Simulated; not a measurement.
## EuGe3Rh: the Hubbard U worked by hand

What arithmetic lies between the response of the shell of EuGe3Rh and its U?

Main program and level: unnamed code; PBE, U by linear response; plane waves, U on orthogonalised atomic orbitals unless named otherwise, collinear spin, no spin–orbit coupling.

## (1) Starting point

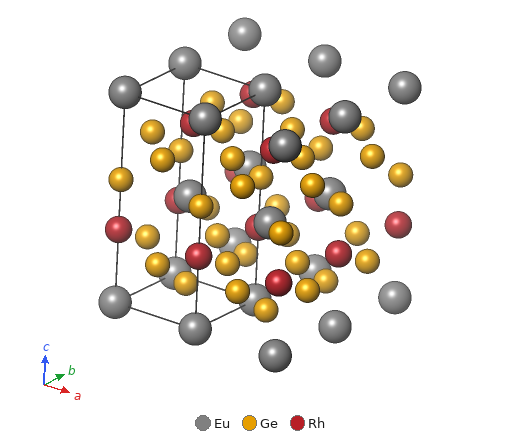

The cell as given, from a free direction (europium grey, germanium orange, rhodium red). 2×2×1 cells are drawn. This picture shows the conventional cell, with its axes. Some periodic images of atoms are drawn too.

The cell comes from a database of computed structures, and need not be the one that the compound takes in experiment.

## (2) The response run

Input file input.yaml:

```yaml
crystal:
  lattice:
    - [-2.20491697, 2.20491697, 5.03500191]
    - [2.20491697, -2.20491697, 5.03500191]
    - [2.20491697, 2.20491697, -5.03500191]
  atoms:
    - { symbol: Eu, position: [0.00195683, 0.00195683, 0.0], spin: 7.6 }
    - { symbol: Ge, position: [0.24426867, 0.74426867, 0.5] }
    - { symbol: Ge, position: [0.74426867, 0.24426867, 0.5] }
    - { symbol: Ge, position: [0.58653914, 0.58653914, 0.0] }
    - { symbol: Rh, position: [0.3487667, 0.3487667, 0.0] }
magnetization:
  spin_polarized: true
kpoints:
  mp_grid: { grid: [10, 10, 10] }
hamiltonian:
  xc: pbe
  hubbard:
    sites: [{ species: Eu, l: f, u_eff: linear-response }]
    projectors: ortho-atomic
    lr: { qmesh: [2, 2, 2] }
scf:
  occupations: { method: fermi_dirac, width: 0.1 }
output:
  eigenvalues: true
```

On the command line:

```sh
> dft run input.yaml --threads 4 --pin off --max-ram 8192MiB --backend cpu --events-out ev --progress --plain --runs-dir out
```

Numbers of over 12 decimals in the logs are rounded to 6 here.

What it wrote:

```text
Engine: dft, aarch64-unknown-linux-gnu
Pseudopotentials: kind: paw
Pseudopotential: Eu, paw, valence charge 17, recommended cutoff 420 eV (normal), Eu.paw
Pseudopotential: Ge, paw, valence charge 14, recommended cutoff 420 eV (normal), Ge.paw
Pseudopotential: Rh, paw, valence charge 17, recommended cutoff 420 eV (normal), Rh.paw
Functional definition: PBE
  parameter kappa = 0.804
[...]
k-point 1 ↑: bands = [... 34 lower, 11.2305, 11.2394, 11.3000, 11.4814, 11.4893, 12.3461, 12.4291, 13.2519, ... 9 higher]
  k-point 2 ↑: bands = [... 34 lower, 11.2359, 11.2504, 11.2823, 11.4688, 11.6386, 12.1198, 12.3808, 12.6555, ... 9 higher]
  k-point 101 ↓: bands = [... 34 lower, 15.5425, 15.5425, 15.8068, 15.8540, 16.9615, 17.0047, 17.0597, 17.0597, ... 9 higher]
Occupation matrices written to <dir>
[key lines of the parts left out:]
SCF converged after 14 iterations
Magnetization: 6.9974 μB (41.4987 up, 34.5013 down)
Free energy (F): -28057.040237 eV
Fermi energy:    13.290740 eV
```

Wall time 9.8 min (4 threads of Arm Neoverse V2, shared host); peak memory 4.5 GiB.

The cell holds one Eu shell, so at each wavevector the bare response χ₀ and the screened one χ are single numbers (electrons per eV of shift):

| q (fractions) | weight | χ₀ | χ |
| --- | --- | --- | --- |
| 0 0 0 | 0.125 | -0.7436 | -0.121 |
| 0 0 -0.5 | 0.25 | -1.447 | -0.1271 |
| 0 -0.5 0 | 0.5 | -1.45 | -0.1262 |
| -0.5 -0.5 -0.5 | 0.125 | -1.434 | -0.1257 |

## (3) U from the wavevectors

In the supercell that the mesh stands for, the matrices χ₀ and χ are diagonal in q. The on-site element of χ₀⁻¹ − χ⁻¹ is then the weighted mean of 1/χ₀(q) − 1/χ(q):

| q | 1/χ₀ | 1/χ | difference (eV) | × weight |
| --- | --- | --- | --- | --- |
| 0 0 0 | -1.345 | -8.264 | 6.920 | 0.865 |
| 0 0 -0.5 | -0.691 | -7.868 | 7.177 | 1.794 |
| 0 -0.5 0 | -0.690 | -7.924 | 7.234 | 3.617 |
| -0.5 -0.5 -0.5 | -0.697 | -7.955 | 7.258 | 0.907 |

The sum is U = 7.18 eV.

## (4) What came out

- U by hand: 7.18 eV
- the program's plain matrix element: 7.18 eV
- the U that it reports: 7.21 eV

What this shows: The hand sum gives 7.18 eV against the program's plain element of 7.18 eV; it reports 7.21 eV, after a correction for the finite mesh. The point q = 0 alone, where all images are shifted together, would give 6.92 eV. Inverting the averaged responses instead, 1/⟨χ₀⟩ − 1/⟨χ⟩ = 7.22 eV, leaves out how a shift on one site moves its neighbours. U belongs to the state on which the response was measured and to the projectors (ortho-atomic); the state printed in the log is the closing SCF at the computed U.

[Logs and program files are shortened in this print: banners, set-up blocks, solver, clock and traceback lines can be left out without a mark of their own.]

[Logs are printed without paths, hosts, clocks, repeated set-up lines and the standing remarks that a program may print on its own settings, such as how far it seeks lower states.]

[Hosts, paths, dates, database ids (printed as entryN), source tags and the programs' standing remarks are cut or masked in the printed files.]

[Where a cell is said to come from a database of computed structures, the database is the Materials Project.]
